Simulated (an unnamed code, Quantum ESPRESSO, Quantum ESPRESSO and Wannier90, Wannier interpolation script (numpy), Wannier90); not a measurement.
# AlFe: anomalous Hall and Nernst conductivities from Wannier functions

How large a transverse current does the Berry curvature of AlFe drive, and how does it follow the filling?

Calculated with Quantum ESPRESSO and Wannier90; PBE, plane waves, spinors with spin–orbit coupling; Wannier interpolation.

### Step 1. Set-up

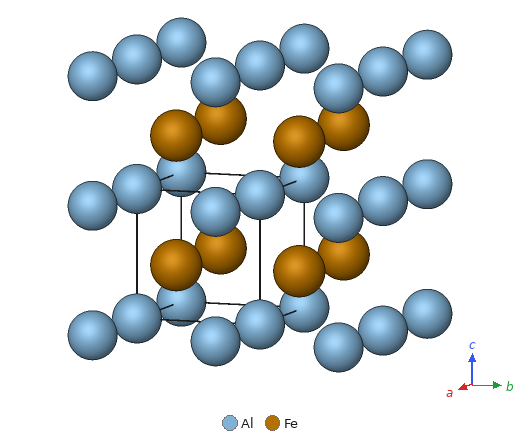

Start, viewed slightly off an axis; aluminium light blue, iron orange. 2×2×2 cells are drawn. Some periodic images of atoms are drawn too.

The cell is taken from the Crystallography Open Database. 

### Step 2. SCF on spinors

Without spin–orbit coupling the anomalous Hall conductivity of a collinear magnet vanishes, so the run uses two-component states. It also sets the energy scale for the windows of the Wannier step. With the coupling on, the direction of the moments lowers the symmetry and decides which components may be finite.

Starting order: parallel moments, majority spin along (0.00, 0.00, 1.00).

scf.in

```
&control
  calculation = 'scf', prefix = 'w', outdir = './tmp', pseudo_dir = './pseudo'
/
&system
  ibrav = 0, nat = 2, ntyp = 2
  ecutwfc = 77
  occupations = 'smearing', smearing = 'fd', degauss = 0.003675
  nbnd = 37
  noncolin = .true., lspinorb = .true.
  starting_magnetization(2) = 0.262, angle1(2) = 0.0000, angle2(2) = 0.0000
/
&electrons
  conv_thr = 1e-09, mixing_beta = 0.4, mixing_mode = 'plain', electron_maxstep = 100
/
CELL_PARAMETERS angstrom
 2.91000000 0.00000000 0.00000000
 0.00000000 2.91000000 0.00000000
 0.00000000 0.00000000 2.91000000
ATOMIC_SPECIES
 Al 1.0 Al.upf
 Fe 1.0 Fe.upf
ATOMIC_POSITIONS crystal
 Al 0.00000000 0.00000000 0.00000000
 Fe 0.50000000 0.50000000 0.50000000
K_POINTS automatic
 7 7 7 0 0 0
```

Command:

```
> OMP_NUM_THREADS=1 mpirun -n 2 pw.x -nk 2 -in scf.in > scf.out
```

The log of the run:

```text
[excerpt: banner, timings and solver notes left out]
Program PWSCF v.7.5 starts
     bravais-lattice index     =            0
     lattice parameter (alat)  =       5.4991  a.u.
     unit-cell volume          =     166.2936 (a.u.)^3
     number of atoms/cell      =            2
     number of atomic types    =            2
     number of electrons       =        19.00
     number of Kohn-Sham states=           37
     kinetic-energy cutoff     =      77.0000  Ry
     charge density cutoff     =     308.0000  Ry
     scf convergence threshold =      1.0E-09
     mixing beta               =       0.4000
     number of iterations used =            8  plain     mixing
     Exchange-correlation= PBE
                           (   1   4   3   4   0   0   0)
     Noncollinear calculation with spin-orbit
     celldm(1)=   5.499103  celldm(2)=   0.000000  celldm(3)=   0.000000
     celldm(4)=   0.000000  celldm(5)=   0.000000  celldm(6)=   0.000000
     crystal axes: (cart. coord. in units of alat)
               a(1) = (   1.000000   0.000000   0.000000 )
               a(2) = (   0.000000   1.000000   0.000000 )
               a(3) = (   0.000000   0.000000   1.000000 )
     reciprocal axes: (cart. coord. in units 2 pi/alat)
               b(1) = (  1.000000  0.000000  0.000000 )
               b(2) = (  0.000000  1.000000  0.000000 )
               b(3) = (  0.000000  0.000000  1.000000 )
     PseudoPot. # 1 for Al read from file:
     ./pseudo/Al.upf
     Pseudo is Norm-conserving + core correction, Zval =  3.0
     Generated using ONCVPSP code by D. R. Hamann
     PseudoPot. # 2 for Fe read from file:
     ./pseudo/Fe.upf
     Pseudo is Norm-conserving + core correction, Zval = 16.0
     Generated using ONCVPSP code by D. R. Hamann
     atomic species   valence    mass     pseudopotential
     Al                3.00     1.00000     Al( 1.00)
     Fe               16.00     1.00000     Fe( 1.00)
     16 Sym. Ops., with inversion, found
   Cartesian axes
     site n.     atom                  positions (alat units)
         1        Al     tau(   1) = (   0.0000000   0.0000000   0.0000000  )
         2        Fe     tau(   2) = (   0.5000000   0.5000000   0.5000000  )
     number of k points=    40  Fermi-Dirac smearing, width (Ry)=  0.0037
                       cart. coord. in units 2pi/alat
        k(    1) = (   0.0000000   0.0000000   0.0000000), wk =   0.0029155
        k(    2) = (   0.0000000   0.0000000   0.1428571), wk =   0.0058309
[... cut ...]
    20.0475  20.2727  21.8478  21.9374  24.2796  24.3828  27.6636  27.6744
    29.7969  29.8540  32.4987  32.6067  34.0863
          k = 0.4286 0.4286 0.1429 (  1913 PWs)   bands (ev):
   -73.2883 -72.3601 -40.2252 -39.9286 -38.9180 -38.4253 -38.1258 -37.9481
     8.5925   8.7781  10.4303  10.7064  10.8965  11.1298  11.6637  12.2274
    12.8751  12.9318  13.5980  13.6544  14.1203  14.8287  16.8417  17.2972
    17.8906  18.3543  23.0049  23.0089  25.4499  25.5432  25.5730  25.6069
    30.1368  30.3191  31.5530  31.5959  33.9227
          k = 0.2857 0.4286 0.2857 (  1885 PWs)   bands (ev):
   -73.2878 -72.3596 -40.2199 -39.9391 -38.9075 -38.4273 -38.1451 -37.9369
     8.4152   8.5088  10.1620  10.4190  10.7291  11.3065  12.3445  12.4275
    13.0728  13.0842  13.2422  13.8990  14.8551  15.4822  18.3825  18.6998
    19.1509  19.3019  20.5660  20.8154  21.5132  21.6952  24.7622  24.8108
    29.3836  29.6192  33.5479  33.6700  35.7077
          k = 0.4286 0.4286 0.2857 (  1883 PWs)   bands (ev):
   -73.2865 -72.3582 -40.2258 -39.9406 -38.9154 -38.4317 -38.1447 -37.9454
     9.1195   9.3742  10.3054  10.3649  10.7490  10.7794  12.3889  12.9544
    13.3609  13.7142  14.0535  14.2407  15.0260  15.5140  16.9517  17.3335
    18.1545  18.3845  20.2419  20.4618  22.1818  22.3948  22.5383  22.6479
    26.7982  27.0627  35.5402  35.6785  38.4733
     the Fermi energy is    13.5958 ev
!    total energy              =    -255.31665342 Ry
     estimated scf accuracy    <          3.3E-10 Ry
     smearing contrib. (-TS)   =      -0.00144280 Ry
     internal energy E=F+TS    =    -255.31521061 Ry
     The total energy is F=E-TS. E is the sum of the following terms:
     one-electron contribution =    -152.56403300 Ry
     hartree contribution      =      85.76191619 Ry
     xc contribution           =     -37.78493291 Ry
     ewald contribution        =    -150.72816090 Ry
     total magnetization       =    -0.00     0.00     0.82 Bohr mag/cell
     absolute magnetization    =     0.99 Bohr mag/cell
     convergence has been achieved in  35 iterations
     XML data file, charge density, pseudopotentials, collected wavefunctions
     Called by init_run:
     Called by electrons:
     Called by c_bands:
     Called by *egterg:
     Called by h_psi:
                                        0.00s GPU  (    2198 calls)
     General routines
     Parallel routines
=------------------------------------------------------------------------------=
   JOB DONE.
=------------------------------------------------------------------------------=
=------------------------------------------------------------------------------=
   JOB DONE.
=------------------------------------------------------------------------------=
```

The job ended after 1.8 min (2 MPI ranks of Arm Neoverse V1, shared host; 3.6 min of CPU time).

Read from the output:

```
Fermi energy           : 13.60 eV
magnetization          : 0, 0, 0.82 μB
absolute magnetization : 0.99 μB
```

Spin moment in the sphere by atom:

| atom | x (μB) | y (μB) | z (μB) | size |
| --- | --- | --- | --- | --- |
| Al1 | 0.000 | 0.000 | -0.045 | 0.045 |
| Fe2 | 0.000 | 0.000 | 0.892 | 0.892 |

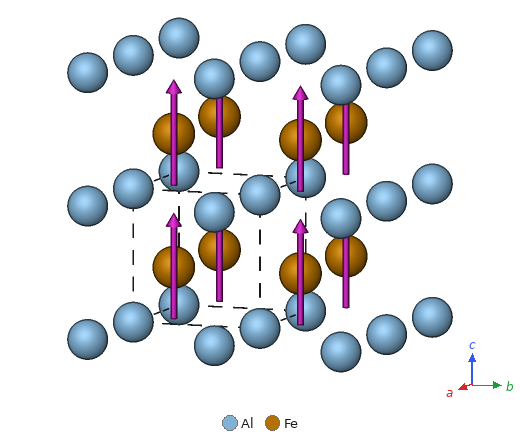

Spin moment in the sphere as arrows, the longest 0.892 μB. 2×2×2 cells are drawn. Some periodic images of atoms are drawn too.

The largest moment ends at 0.89 μB, far under the largest typed one.

### Step 3. States along a path

A path that lies mostly off the mesh serves as the test of the interpolation.

bands.in

```
&control
  calculation = 'bands', prefix = 'w', outdir = './tmp', pseudo_dir = './pseudo', verbosity = 'low'
/
&system
  ibrav = 0, nat = 2, ntyp = 2
  ecutwfc = 77
  occupations = 'smearing', smearing = 'fd', degauss = 0.003675
  nbnd = 37
  noncolin = .true., lspinorb = .true.
  starting_magnetization(2) = 0.262, angle1(2) = 0.0000, angle2(2) = 0.0000
/
&electrons
  conv_thr = 1e-09, mixing_beta = 0.4, mixing_mode = 'plain', electron_maxstep = 100, diago_full_acc = .true.
/
CELL_PARAMETERS angstrom
 2.91000000 0.00000000 0.00000000
 0.00000000 2.91000000 0.00000000
 0.00000000 0.00000000 2.91000000
ATOMIC_SPECIES
 Al 1.0 Al.upf
 Fe 1.0 Fe.upf
ATOMIC_POSITIONS crystal
 Al 0.00000000 0.00000000 0.00000000
 Fe 0.50000000 0.50000000 0.50000000
K_POINTS crystal_b
6
 0.00000000 0.00000000 0.00000000 10
 0.00000000 0.50000000 0.00000000 10
 0.50000000 0.50000000 0.00000000 10
 0.00000000 0.00000000 0.00000000 10
 0.50000000 0.50000000 0.50000000 10
 0.00000000 0.50000000 0.00000000 10
```

Command:

```
> OMP_NUM_THREADS=1 mpirun -n 2 pw.x -nk 2 -in bands.in > bands.out
```

The log of the run:

```text
[excerpt: banner, timings and solver notes left out]
[banner, memory and clock lines left out]
     bravais-lattice index     =            0
     lattice parameter (alat)  =       5.4991  a.u.
     unit-cell volume          =     166.2936 (a.u.)^3
     number of atoms/cell      =            2
     number of atomic types    =            2
     number of electrons       =        19.00
     number of Kohn-Sham states=           37
     kinetic-energy cutoff     =      77.0000  Ry
     charge density cutoff     =     308.0000  Ry
     Exchange-correlation= PBE
[...]
Error in routine c_bands (1):
     too many bands are not converged
 %%%%%%%%%%%%%%%%%%%%%%%%%%%%%%%%%%%%%%%%%%%%%%%%%%%%%%%%%%%%%%%%%%%%%%%%%%%%%%
     stopping ...
MPI_ABORT was invoked on rank 0 in communicator MPI_COMM_WORLD
  Errorcode: 1
NOTE: invoking MPI_ABORT causes Open MPI to kill all MPI processes.
You may or may not see output from other processes, depending on
exactly when Open MPI kills them.
"abort". This may have caused other processes in the application to be
terminated by signals sent by prterun (as reported here).
"abort". This may have caused other processes in the application to be
terminated by signals sent by prterun (as reported here).
```

It took 3.5 s on 2 MPI ranks.

The run ended with an error.

### Step 4. States on the Wannier mesh

This interface needs every point of a uniform mesh, without symmetry, and many empty states for the outer window.

nscf.in

```
&control
  calculation = 'nscf', prefix = 'w', outdir = './tmp', pseudo_dir = './pseudo', verbosity = 'low'
/
&system
  ibrav = 0, nat = 2, ntyp = 2
  ecutwfc = 77
  occupations = 'smearing', smearing = 'fd', degauss = 0.003675
  nbnd = 62
  noncolin = .true., lspinorb = .true.
  starting_magnetization(2) = 0.262, angle1(2) = 0.0000, angle2(2) = 0.0000
  nosym = .true., noinv = .true.
/
&electrons
  conv_thr = 1e-09, mixing_beta = 0.4, mixing_mode = 'plain', electron_maxstep = 100, diago_full_acc = .true.
/
CELL_PARAMETERS angstrom
 2.91000000 0.00000000 0.00000000
 0.00000000 2.91000000 0.00000000
 0.00000000 0.00000000 2.91000000
ATOMIC_SPECIES
 Al 1.0 Al.upf
 Fe 1.0 Fe.upf
ATOMIC_POSITIONS crystal
 Al 0.00000000 0.00000000 0.00000000
 Fe 0.50000000 0.50000000 0.50000000
K_POINTS crystal
125
 0.0000000000 0.0000000000 0.0000000000 0.00800000
 0.0000000000 0.0000000000 0.2000000000 0.00800000
 0.0000000000 0.0000000000 0.4000000000 0.00800000
 ... (the rest of the uniform mesh)
```

Command:

```
> OMP_NUM_THREADS=1 mpirun -n 2 pw.x -nk 2 -in nscf.in > nscf.out
```

The log of the run:

```text
[excerpt: banner, timings and solver notes left out]
[banner, memory and clock lines left out]
     bravais-lattice index     =            0
     lattice parameter (alat)  =       5.4991  a.u.
     unit-cell volume          =     166.2936 (a.u.)^3
     number of atoms/cell      =            2
     number of atomic types    =            2
     number of electrons       =        19.00
     number of Kohn-Sham states=           62
     kinetic-energy cutoff     =      77.0000  Ry
     charge density cutoff     =     308.0000  Ry
[...]
new r_m :   0.3572 (alat units)  1.9645 (a.u.) for type    2
     The potential is recalculated from file :
     ./tmp/w.save/charge-density
     Starting wfcs are   28 randomized atomic wfcs +   34 random wfcs
     Band Structure Calculation
     End of band structure calculation
     Number of k-points >= 100: set verbosity='high' to print the bands.
     the Fermi energy is    13.6337 ev
     (compare with:    13.5958 eV, computed in scf)
     XML data file, pseudopotentials, collected wavefunctions
                                        0.00s GPU  (    2167 calls)
                                        0.00s GPU  (    2167 calls)
```

The job ended after 2.6 min (2 MPI ranks).

### Step 5. The interface to Wannier90

Overlaps between neighbouring points give spreads and the position operator; the spin matrices serve the spin current.

pw2wan.in

```
&inputpp
  outdir = './tmp', prefix = 'w', seedname = 'w'
  write_mmn = .true., write_amn = .true., write_spn = .true., spn_formatted = .true.
/
```

Command:

```
> OMP_NUM_THREADS=1 mpirun -n 2 pw2wannier90.x -in pw2wan.in > pw2wannier90.out
```

The log of the run:

```text
[excerpt: banner, timings and solver notes left out]
[banner, memory and clock lines left out]
     Reading nscf_save data
     ./tmp/w.save/
     IMPORTANT: XC functional enforced from input :
     Exchange-correlation= PBE
                           (   1   4   3   4   0   0   0)
     Any further DFT definition will be discarded
     Please, verify this is what you really want
     Reading collected, re-writing distributed wavefunctions
      Spin CASE ( non-collinear )
  Wannier mode is: standalone
  -----------------
  *** Reading nnkp
  -----------------
[...]
0.000000    0.000000    0.000000  1  1  1    1.000000
[... cut ...]
  *** Compute  A projections
  Number of local k points =      125
  AMN calculated
  ---------------
  *** Compute  M
  ---------------
  Number of local k points =      125
  MMN calculated
  ------------------
  *** Compute  Spin
  ------------------
  Number of local k points =      125
  SPIN calculated
  *** Orbital terms are not computed
  *** SHC terms are not computed
  ----------------
  *** Write bands
  ----------------
  *** Plot info is not printed
  *** Parity info is not printed
  ------------
  *** Stop pp
  ------------
     Internal routines:
     Internal routines:
```

Run time: 43 s. Hardware: 2 MPI ranks; 86 s of CPU time.

### Step 6. Wannier90

The subspace is chosen for smoothness across the zone with the frozen states kept; with no localisation steps the functions are the projections of the trial orbitals on that subspace.

w.win

```
num_wann = 26
num_bands = 54
exclude_bands = 1-8
dis_win_max = 52.07
dis_froz_max = 16.6
dis_num_iter = 100
dis_conv_tol = 1e-7
dis_mix_ratio = 0.8
num_iter = 0
conv_tol = 1e-6
conv_window = 4
num_print_cycles = 50
guiding_centres = true
spinors = true
spn_formatted = true
write_u_matrices = true
begin projections
f=0.000000,0.000000,0.000000:s;p
f=0.500000,0.500000,0.500000:s;p;d
end projections
begin unit_cell_cart
ang
 2.91000000 0.00000000 0.00000000
 0.00000000 2.91000000 0.00000000
 0.00000000 0.00000000 2.91000000
end unit_cell_cart
begin atoms_frac
Al 0.00000000 0.00000000 0.00000000
Fe 0.50000000 0.50000000 0.50000000
end atoms_frac
mp_grid = 5 5 5
begin kpoints
 0.0000000000 0.0000000000 0.0000000000
 0.0000000000 0.0000000000 0.2000000000
 0.0000000000 0.0000000000 0.4000000000
 ... (the rest of the uniform mesh)
end kpoints
```

Command:

```
> OMP_NUM_THREADS=1 mpirun -n 2 wannier90.x w > wannier90.out
```

The log of the run:

```text
[excerpt: banners, tables of k-points and intermediate centres left out]
                                    SYSTEM
                                    ------
                              Lattice Vectors (Ang)
                    a_1     2.910000   0.000000   0.000000
                    a_2     0.000000   2.910000   0.000000
                    a_3     0.000000   0.000000   2.910000
                   Unit Cell Volume:      24.64217  (Ang^3)
                        Reciprocal-Space Vectors (Ang^-1)
                    b_1     2.159170   0.000000   0.000000
                    b_2     0.000000   2.159170   0.000000
                    b_3     0.000000   0.000000   2.159170
 *----------------------------------------------------------------------------*
 |   Site       Fractional Coordinate          Cartesian Coordinate (Ang)     |
 +----------------------------------------------------------------------------+
 | al   1   0.00000   0.00000   0.00000   |    0.00000   0.00000   0.00000    |
 | fe   1   0.50000   0.50000   0.50000   |    1.45500   1.45500   1.45500    |
 *----------------------------------------------------------------------------*
                                ------------
                                K-POINT GRID
                                ------------
             Grid size =  5 x  5 x  5      Total points =  125
 *---------------------------------- MAIN ------------------------------------*
 |  Number of Wannier Functions               :                26             |
 |  Number of Objective Wannier Functions     :                26             |
 |  Number of input Bloch states              :                54             |
[... cut ...]
 *------------------------------- WANNIERISE ---------------------------------*
[... further iterations ...]
 | Iter  Delta Spread     RMS Gradient      Spread (Ang^2)  |<-- CONV
 +--------------------------------------------------------------------+<-- CONV
 Initial State
      0     0.321E+02     0.0000000000       32.1039881337  <-- CONV
 Final State
  WF centre and spread    1  (  0.000000, -0.000000,  0.000000 )     1.49190360
  WF centre and spread    2  (  0.000000,  0.000000, -0.000000 )     1.48734354
  WF centre and spread    3  ( -0.000000, -0.000000, -0.000000 )     1.48733142
  WF centre and spread    4  (  0.000000,  0.000000,  0.000000 )     1.46639436
  WF centre and spread    5  (  0.000000,  0.000000, -0.000000 )     1.48728829
  WF centre and spread    6  ( -0.000000, -0.000000, -0.000000 )     1.46633505
  WF centre and spread    7  ( -0.000000, -0.000000, -0.000000 )     1.48728829
  WF centre and spread    8  (  0.000000, -0.000000,  0.000000 )     1.46633505
  WF centre and spread    9  (  1.455000,  1.455000,  1.455000 )     1.69340748
  WF centre and spread   10  (  1.455000,  1.455000,  1.455000 )     1.72379802
  WF centre and spread   11  (  1.455000,  1.455000,  1.455000 )     1.77393262
  WF centre and spread   12  (  1.455000,  1.455000,  1.455000 )     1.77117331
  WF centre and spread   13  (  1.455000,  1.455000,  1.455000 )     1.77381162
  WF centre and spread   14  (  1.455000,  1.455000,  1.455000 )     1.77111351
  WF centre and spread   15  (  1.455000,  1.455000,  1.455000 )     1.77381162
  WF centre and spread   16  (  1.455000,  1.455000,  1.455000 )     1.77111351
  WF centre and spread   17  (  1.455000,  1.455000,  1.455000 )     0.60695277
  WF centre and spread   18  (  1.455000,  1.455000,  1.455000 )     0.64485900
  WF centre and spread   19  (  1.455000,  1.455000,  1.455000 )     0.59911655
  WF centre and spread   20  (  1.455000,  1.455000,  1.455000 )     0.63687800
  WF centre and spread   21  (  1.455000,  1.455000,  1.455000 )     0.59911655
  WF centre and spread   22  (  1.455000,  1.455000,  1.455000 )     0.63687800
  WF centre and spread   23  (  1.455000,  1.455000,  1.455000 )     0.60693924
  WF centre and spread   24  (  1.455000,  1.455000,  1.455000 )     0.64488438
  WF centre and spread   25  (  1.455000,  1.455000,  1.455000 )     0.59913276
  WF centre and spread   26  (  1.455000,  1.455000,  1.455000 )     0.63684960
  Sum of centres and spreads ( 26.190000, 26.190000, 26.190000 )    32.10398813
         Spreads (Ang^2)       Omega I      =    18.460021497
        ================       Omega D      =     0.000003735
                               Omega OD     =    13.643962901
    Final Spread (Ang^2)       Omega Total  =    32.103988134
 Writing checkpoint file w.chk... done
 *---------------------------------------------------------------------------*
 |                               PLOTTING                                    |
 *---------------------------------------------------------------------------*
 All done: wannier90 exiting
```

Hardware: 2 MPI ranks.

This step gave:

```
gauge-invariant spread : 18.46 Å²
diagonal spread        : 3.73e-6 Å²
off-diagonal spread    : 13.64 Å²
total spread           : 32.10 Å²
```

[end of part 1 of 2]

[Logs and program files are shortened in this print: banners, set-up blocks, solver, clock and traceback lines can be left out without a mark of their own.]

[Logs are printed without paths, hosts, clocks, repeated set-up lines and the standing remarks that a program may print on its own settings, such as how far it seeks lower states.]

[Hosts, paths, dates, database ids (printed as entryN), source tags and the programs' standing remarks are cut or masked in the printed files.]

[Where a cell is said to come from a database of computed structures, the database is the Materials Project.]

[Lattice constants of own cells that a recipe calls measured were typed without a cited source.]
